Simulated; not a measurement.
# SiC: band gap by functional

Moissanite 3C (SiC), cubic, space group F4̄3m (No. 216), with a = 4.358 Å. Every run used the same cell, in the unnamed code. The run uses the measured cell.

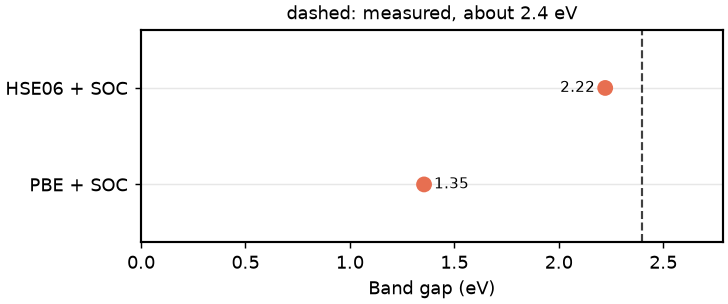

PBE + SOC gives the smallest gap, 1.35 eV, and HSE06 + SOC the largest, 2.22 eV. Beside the measured gap of about 2.4 eV, PBE + SOC lies 44 % too low and HSE06 + SOC 7 % too low. Both place the valence top at Γ and the conduction bottom at X.

Values given without a source come from calculations.

Wall times in the study that this comes from, which may hold more runs than are used here (unnamed code, PBE, spin-orbit, SiC, 2 atoms, cutoff 420 eV), all on 4 threads of Arm Neoverse V1, shared host:

| run | k-mesh | dense mesh | wall time |
| --- | --- | --- | --- |
| SCF | 8×8×8 | – | 0.8 s |
| SCF | 10×10×10 | – | 1.5 s |
| SCF, dense-mesh levels and bands, from a saved state | 10×10×10 | 16×16×16 | 5.2 s |
| SCF and states at listed k-points, from a saved state | 10×10×10 | – | 3.5 s |
